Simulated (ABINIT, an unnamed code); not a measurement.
Consider CdS (Hawleyite), space group F-43m.

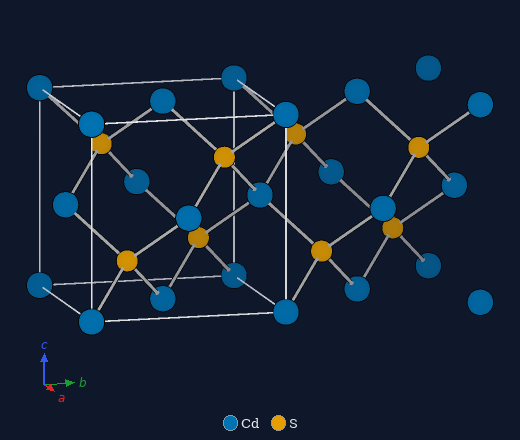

The structure (cadmium blue, sulfur orange). Bonds to atoms that aren't drawn are left out. 1×2×1 conventional cells are drawn. Some periodic images of atoms are drawn too.

The structure is cubic, space group F-43m (No. 216). The conventional cell has a = 5.758 Å, b = 5.758 Å, c = 5.758 Å, α = 90.00°, β = 90.00°, γ = 90.00°. Cd has 4 S at 2.49 Å nearest. Nearest to S lie 4 Cd at 2.49 Å. Farther neighbours and most contacts between anions are not listed.

```cif
data_structure
_symmetry_space_group_name_H-M 'P 1'
_symmetry_Int_Tables_number 1
_cell_length_a 4.0716
_cell_length_b 4.0716
_cell_length_c 4.0716
_cell_angle_alpha 60.000
_cell_angle_beta 60.000
_cell_angle_gamma 60.000
_cell_volume 47.73
loop_
_atom_site_label
_atom_site_type_symbol
_atom_site_fract_x
_atom_site_fract_y
_atom_site_fract_z
_atom_site_occupancy
Cd1 Cd 0.00000 0.00000 0.00000 1
S2 S 0.25000 0.25000 0.25000 1
```

Level of theory: DFT LDA, scalar-relativistic, plane waves, PseudoDojo norm-conserving pseudopotentials, in ABINIT 10.8.3. Settings: cutoff 47 Ha, 6×6×6 k-mesh, nonlocal form spherical harmonics, fixed occupations, q point (0, 0, 0), field response on, tolvrs 1.00e-10.

**Question.** What does the calculation give for the Born charge (rows field, columns displacement), before the sum rule?

Neutrality makes the Born charges add up to zero. The most electronegative element, S, alone carries negative charge. Mean Born charge (rows field, columns displacement), before the sum rule: Cd1 2.13, S2 -2.13 e.

Born charge (rows field, columns displacement), before the sum rule (e), principal values of the symmetric part by kind of site:

```csv
atom,atoms with these values,low,middle,high,mean
Cd1,1,2.13,2.13,2.13,2.13
S2,1,-2.13,-2.13,-2.13,-2.13
```

In full for Cd1:

```
2.13 0.00 0.00
0.00 2.13 0.00
0.00 0.00 2.13
```

Wall times in the study that this comes from, which may hold more runs than are used here (ABINIT, LDA, CdS, 2 atoms, k-mesh 6×6×6, cutoff 47 Ha), all on 8 MPI ranks of Arm Neoverse V2, shared host:

| run | wall time |
| --- | --- |
| single point | 26 s |
| zone-centre linear response | 20 min |

Each time is that of one step. Some steps read the files of earlier runs, which need not all be listed here.

[Host names and launcher messages were left out of these logs when they were recorded.]

[Logs are printed without paths, hosts, clocks, repeated set-up lines and the standing remarks that a program may print on its own settings, such as how far it seeks lower states.]

[Hosts, paths, dates, database ids (printed as entryN), source tags and the programs' standing remarks are cut or masked in the printed files.]
